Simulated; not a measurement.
VGe4Si27 (charge +1): single-point calculation (part 1 of 2)

- system: VGe4Si27 (defect cell, 32 atoms in the cell, total charge +1)
- method: DFT, PBE, plane waves, PAW, spin-polarised

The structure derives from a Materials Project entry.

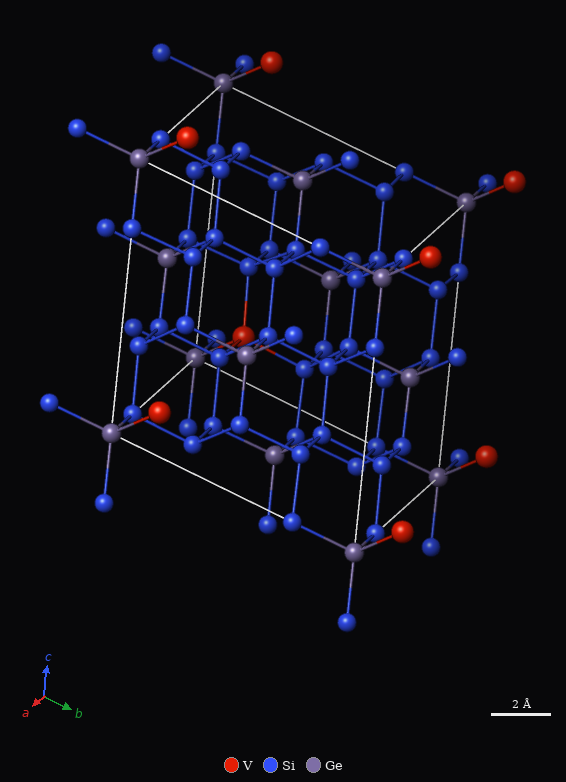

Fig. 1: The structure (ball-and-stick view of the cell of the calculation, seen slightly off an axis; bonded neighbours outside the cell are drawn too). An atom can appear more than once, as a periodic image.

## The input
```yaml
crystal:
  lattice:
    - [-5.5007066961, 5.5007066961, 5.5007066961]
    - [5.5007066961, -5.5007066961, 5.5007066961]
    - [5.5007066961, 5.5007066961, -5.5007066961]
  atoms:
    - { symbol: V, position: [0.2590873926, 0.2590873926, 0.2590873926], spin: 2.0 }
    - { symbol: Si, position: [0.7529424989, 0.7529424989, 0.2531596066] }
    - { symbol: Si, position: [0.7529424989, 0.2531596066, 0.7529424989] }
    - { symbol: Si, position: [0.2531596066, 0.7529424989, 0.7529424989] }
    - { symbol: Si, position: [0.5071911443, 0.2474925302, 0.2474925302] }
    - { symbol: Si, position: [-0.0010915075, 0.7503209838, 0.249532202] }
    - { symbol: Si, position: [-0.0010915075, 0.249532202, 0.7503209838] }
    - { symbol: Si, position: [0.4995567901, 0.7493705237, 0.7493705237] }
    - { symbol: Si, position: [0.7493705237, 0.7493705237, 0.4995567901] }
    - { symbol: Si, position: [0.2474925302, 0.2474925302, 0.5071911443] }
    - { symbol: Si, position: [0.249532202, 0.7503209838, -0.0010915075] }
    - { symbol: Si, position: [0.7503209838, 0.249532202, -0.0010915075] }
    - { symbol: Si, position: [0.7493705237, 0.4995567901, 0.7493705237] }
    - { symbol: Si, position: [0.249532202, -0.0010915075, 0.7503209838] }
    - { symbol: Si, position: [0.2474925302, 0.5071911443, 0.2474925302] }
    - { symbol: Si, position: [0.7503209838, -0.0010915075, 0.249532202] }
    - { symbol: Si, position: [0.5013990152, 0.7479593394, 0.5013990152] }
    - { symbol: Si, position: [-0.0037176125, 0.2465365102, 0.4998136631] }
    - { symbol: Si, position: [-3.0099e-06, 0.7455778008, -3.0099e-06] }
    - { symbol: Si, position: [0.4998136631, 0.2465365102, -0.0037176125] }
    - { symbol: Si, position: [0.5013990152, 0.5013990152, 0.7479593394] }
    - { symbol: Si, position: [-3.0099e-06, -3.0099e-06, 0.7455778008] }
    - { symbol: Si, position: [-0.0037176125, 0.4998136631, 0.2465365102] }
    - { symbol: Si, position: [0.4998136631, -0.0037176125, 0.2465365102] }
    - { symbol: Si, position: [0.7479593394, 0.5013990152, 0.5013990152] }
    - { symbol: Si, position: [0.2465365102, -0.0037176125, 0.4998136631] }
    - { symbol: Si, position: [0.2465365102, 0.4998136631, -0.0037176125] }
    - { symbol: Si, position: [0.7455778008, -3.0099e-06, -3.0099e-06] }
    - { symbol: Ge, position: [0.0003803877, 0.5003271645, 0.5003271645] }
    - { symbol: Ge, position: [0.5003271645, 0.0003803877, 0.5003271645] }
    - { symbol: Ge, position: [0.5003271645, 0.5003271645, 0.0003803877] }
    - { symbol: Ge, position: [0.0012416149, 0.0012416149, 0.0012416149] }
  host:
    lattice:
      - [5.5007066961, 0.0, 0.0]
      - [0.0, 5.5007066961, 0.0]
      - [0.0, 0.0, 5.5007066961]
    atoms:
      - { symbol: Si, position: [0.2528964932, 0.2528964932, 0.2528964932] }
      - { symbol: Si, position: [0.0, 0.5, 0.5] }
      - { symbol: Si, position: [0.5, 0.5, 0.0] }
      - { symbol: Si, position: [0.5, 0.0, 0.5] }
      - { symbol: Si, position: [0.7471035068, 0.2528964932, 0.7471035068] }
      - { symbol: Si, position: [0.7471035068, 0.7471035068, 0.2528964932] }
      - { symbol: Si, position: [0.2528964932, 0.7471035068, 0.7471035068] }
      - { symbol: Ge, position: [0.0, 0.0, 0.0] }
total_charge: 1
basis:
  ecutwfc: 420
  xc_grid: 2
kpoints:
  mp_grid: { grid: [3, 3, 3], shift: [0.0, 0.0, 0.0] }
hamiltonian:
  xc: pbe
scf:
  occupations: { method: gaussian, width: 0.02 }
  convergence: { dr2_threshold: 1.0e-06 }
output:
  forces: true
  eigenvalues: true
magnetization:
  spin_polarized: true
```

Launched with:
```bash
dft run input.yaml --threads 4 --pin off --max-ram 10240MiB --backend cpu --events-out ev --progress --plain --runs-dir out
```

## Output
```
Warning: scf.convergence.dr2_threshold = 1e-6 eV is looser than this run's default, which is 1e-7 eV or tighter. The error in the forces grows as the threshold's square root, so leave the key out unless less accurate forces are enough
Engine: dft, aarch64-unknown-linux-gnu
Pseudopotentials: kind: paw
Pseudopotential: V, paw, valence charge 13, recommended cutoff 420 eV (normal), V.paw
Pseudopotential: Si, paw, valence charge 4, recommended cutoff 420 eV (normal), Si.paw
Pseudopotential: Ge, paw, valence charge 14, recommended cutoff 420 eV (normal), Ge.paw
Functional definition: PBE
  parameter kappa = 0.804
  parameter beta = 0.06672455060314922
  exchange = pbe_x(kappa = kappa, mu = beta*pi^2/3)
  correlation = pbe_c(beta = beta)
Crystal: 32 atoms, lattice volume = 665.757 Å³
Basis set: ecut = 420 eV, 12887 PW (Γ), exchange–correlation on 128×128×128 points (8 copies of the dense FFT grid, shifted against one another)
Bands: 121, of which v1, the nominal top of the filled ones, is band 88 counted from 1 (87 counted from 0)
Symmetry: 6 space group operations
Space group: R3m (ITA 160), of the structure as read, at distance tolerance 8.7e-5 Å
Magnetic group: BNS 160.65 (UNI 1295), of the structure as read, at distance tolerance 8.7e-5 Å
k-points: 6 of 27 (time reversal used)
Non-local potential: V, projectors of the file, l = 0: 3, l = 1: 2, l = 2: 3, l = 3: 1
Non-local potential: Si, projectors of the file, l = 0: 2, l = 1: 2, l = 2: 2
Non-local potential: Ge, projectors of the file, l = 0: 2, l = 1: 2, l = 2: 3, l = 3: 1
PAW form: soft (Blöchl's): semilocal exchange-correlation on the pseudo side does not see the compensation charge
PAW one-centre angular grid: V, 590 points (default); XC on 64 Gauss nodes
PAW one-centre angular grid: Si, 110 points (default); XC on 64 Gauss nodes
PAW one-centre angular grid: Ge, 590 points (default); XC on 64 Gauss nodes
Initial density: superposition of atomic densities (chi_scale 0.1, normalization cell)
Starting moments: Σ|m| = 2 μB on 1 of 32 sites
Initial wavefunctions: pseudopotential atomic-orbital guess
Functional: x = pbe(κ = 0.804, μ = 0.2195149727645171), c = pbe(β = 0.06672455060314922)
SCF iter   1: F=—  HF=-37264.880691 eV  |F-HF|=—  |Δ(HF+E_count)|=         —  Δρ=2.57e-2 (↑2.48e-2 ↓2.57e-2)  dr2=1.23e1  dr2_m=8.69e-1  M=0.537 μB ∫|m|=1.198 μB  β_m=0.30  ethr=3.10e-3  ⟨swp⟩=6.5  Hψ=6132  notcnv=0  defer=107
Mixer restart at iter 1: flushing history
preconditioner: auto → Kerker (q_TF=auto, 2.186 Å⁻¹)  [metal: Δε(μ)=0.012 eV  Ē_g=7.553 eV  σ=0.020 eV  W_gap=0.31  n_scr=134 (ndim 8)  ℏωp=16.3 eV  f_vac=0.000  D(μ)=30.80/eV (n_scr^D=248)]
spin=Collinear: Kerker preconditioning applied to the charge; magnetization (m = ρ↑ − ρ↓) channel mixes plain (no charge-response kernel on spin).
SCF iter   2: F=—  HF=-37263.786158 eV  |F-HF|=—  |Δ(HF+E_count)|=    1.09e0  Δρ=1.83e-2 (↑1.69e-2 ↓1.83e-2)  dr2=8.06e0  dr2_m=1.30e-1  M=1.102 μB ∫|m|=1.603 μB  β_m=0.65  ethr=3.10e-3  ⟨swp⟩=1.0  Hψ=1680  notcnv=0  defer=118
SCF iter   3: F=—  HF=-37262.490792 eV  |F-HF|=—  |Δ(HF+E_count)|=    1.30e0  Δρ=1.03e-2 (↑1.03e-2 ↓5.26e-3)  dr2=9.90e-1  dr2_m=2.04e-1  M=1.097 μB ∫|m|=1.584 μB  β_m=0.60  ethr=3.10e-3  ⟨swp⟩=3.0  Hψ=2632  notcnv=0  defer=318
SCF iter   4: F=—  HF=-37262.276078 eV  |F-HF|=—  |Δ(HF+E_count)|=   2.15e-1  Δρ=3.43e-3 (↑3.43e-3 ↓2.28e-3)  dr2=1.05e-1  dr2_m=3.09e-2  M=1.111 μB ∫|m|=1.662 μB  β_m=0.78  ethr=5.62e-4  ⟨swp⟩=2.8  Hψ=2925  notcnv=0  defer=308
SCF iter   5: F=—  HF=-37262.500263 eV  |F-HF|=—  |Δ(HF+E_count)|=         —  Δρ=1.05e-2 (↑1.05e-2 ↓7.67e-3)  dr2=1.29e-1  dr2_m=4.71e-1  M=0.010 μB ∫|m|=0.822 μB  β_m=1.00  ethr=5.96e-5  ⟨swp⟩=3.0  Hψ=2583  notcnv=0  defer=308
Mixer restart at iter 5: flushing history
SCF iter   6: F=—  HF=-37262.438116 eV  |F-HF|=—  |Δ(HF+E_count)|=   6.21e-2  Δρ=2.69e-3 (↑2.69e-3 ↓1.70e-3)  dr2=9.68e-2  dr2_m=2.54e-2  M=0.000 μB ∫|m|=0.434 μB  β_m=0.78  ethr=2.84e-5  ⟨swp⟩=3.5  Hψ=2754  notcnv=0  defer=308
SCF iter   7: F=—  HF=-37262.437221 eV  |F-HF|=—  |Δ(HF+E_count)|=   8.96e-4  Δρ=1.43e-3 (↑1.30e-3 ↓1.43e-3)  dr2=2.22e-2  dr2_m=9.91e-3  M=0.000 μB ∫|m|=0.278 μB  β_m=0.89  ethr=2.84e-5  ⟨swp⟩=3.6  Hψ=2692  notcnv=0  defer=313
SCF iter   8: F=—  HF=-37262.439484 eV  |F-HF|=—  |Δ(HF+E_count)|=   2.26e-3  Δρ=5.18e-4 (↑5.18e-4 ↓5.02e-4)  dr2=2.23e-3  dr2_m=9.08e-4  M=0.000 μB ∫|m|=0.096 μB  β_m=0.81  ethr=1.26e-5  ⟨swp⟩=2.7  Hψ=2625  notcnv=0  defer=313
SCF iter   9: F=—  HF=-37262.437271 eV  |F-HF|=—  |Δ(HF+E_count)|=   2.21e-3  Δρ=4.16e-4 (↑1.58e-4 ↓4.16e-4)  dr2=2.78e-3  dr2_m=3.47e-4  M=0.000 μB ∫|m|=0.057 μB  β_m=0.91  ethr=1.26e-6  ⟨swp⟩=2.0  Hψ=2592  notcnv=0  defer=314
SCF iter  10: F=—  HF=-37262.437035 eV  |F-HF|=—  |Δ(HF+E_count)|=   2.36e-4  Δρ=2.50e-4 (↑2.50e-4 ↓2.63e-5)  dr2=7.48e-4  dr2_m=9.79e-5  M=0.000 μB ∫|m|=0.032 μB  β_m=0.95  ethr=1.26e-6  ⟨swp⟩=2.1  Hψ=2559  notcnv=0  defer=316
SCF iter  11: F=—  HF=-37262.437121 eV  |F-HF|=—  |Δ(HF+E_count)|=   8.62e-5  Δρ=2.02e-4 (↑7.91e-5 ↓2.02e-4)  dr2=5.27e-4  dr2_m=2.90e-5  M=0.000 μB ∫|m|=0.021 μB  β_m=0.69  ethr=4.25e-7  ⟨swp⟩=2.0  Hψ=2597  notcnv=0  defer=316
SCF iter  12: F=—  HF=-37262.437061 eV  |F-HF|=—  |Δ(HF+E_count)|=   6.05e-5  Δρ=1.52e-4 (↑5.99e-5 ↓1.52e-4)  dr2=3.28e-4  dr2_m=1.62e-5  M=0.000 μB ∫|m|=0.016 μB  β_m=0.84  ethr=3.00e-7  ⟨swp⟩=1.2  Hψ=1458  notcnv=0  defer=316
SCF iter  13: F=—  HF=-37262.437010 eV  |F-HF|=—  |Δ(HF+E_count)|=   5.07e-5  Δρ=5.96e-5 (↑1.63e-5 ↓5.96e-5)  dr2=4.03e-5  dr2_m=3.74e-6  M=0.000 μB ∫|m|=0.007 μB  β_m=0.92  ethr=1.86e-7  ⟨swp⟩=2.0  Hψ=2495  notcnv=0  defer=316
SCF iter  14: F=—  HF=-37262.437003 eV  |F-HF|=—  |Δ(HF+E_count)|=   6.71e-6  Δρ=1.22e-5 (↑5.03e-6 ↓1.22e-5)  dr2=2.54e-6  dr2_m=9.94e-8  M=0.000 μB ∫|m|=0.001 μB  β_m=0.94  ethr=2.29e-8  ⟨swp⟩=2.0  Hψ=2507  notcnv=0  defer=316
SCF iter  15: F=—  HF=-37262.437003 eV  |F-HF|=—  |Δ(HF+E_count)|=   2.70e-7  Δρ=1.69e-6 (↑1.65e-6 ↓1.69e-6)  dr2=1.00e-7  dr2_m=1.17e-9  M=0.000 μB ∫|m|=0.000 μB  β_m=0.84  ethr=1.45e-9  ⟨swp⟩=2.0  Hψ=2508  notcnv=0  defer=316
SCF iter  16: F=—  HF=-37262.437003 eV  |F-HF|=—  |Δ(HF+E_count)|=   1.04e-8  Δρ=1.47e-6 (↑1.13e-6 ↓1.47e-6)  dr2=9.58e-8  dr2_m=2.81e-10  M=0.000 μB ∫|m|=0.000 μB  β_m=0.92  ethr=5.68e-11  ⟨swp⟩=10.5  Hψ=8195  notcnv=0
SCF iter  17: F=-37262.437003 eV  HF=-37262.437003 eV  |F-HF|=5.58e-9  |Δ(HF+E_count)|=   1.36e-9  Δρ=3.68e-7 (↑2.94e-7 ↓3.68e-7)  dr2=6.05e-9  dr2_m=1.65e-11  M=0.000 μB ∫|m|=0.000 μB  ethr=5.44e-11  ⟨swp⟩=2.0  Hψ=2556  notcnv=0
SCF 1 converged in 17 iterations: F = -37262.437003 eV  dr2 = 6.05e-9
  greatest PAW one-centre occupation: 1.000 electrons in one spin orbital (limit 2), on the V atom at site 0 (counted from 0), in its partial waves of l = 0
Initial density: read from a saved state, or passed on in memory by an earlier SCF of this step, an earlier step, the calling program or the single point that the run made first
Starting moments: Σ|m| = 2 μB on 1 of 32 sites; this step starts from the density that it was given
Initial wavefunctions: those read from a saved state, or passed on in memory by an earlier step or the calling program
iter 1 solved again at ethr=3.40e-12 eV; its pass at ethr=5.68e-7 eV (dr2=5.98e-9 eV) is discarded
```

Timing: the run behind this (32 atoms in its input) needed 3 min of wall time on 4 threads of Arm Neoverse V1, with a peak memory of 2.8 GiB. The machine was shared with other jobs. The program was a development build.
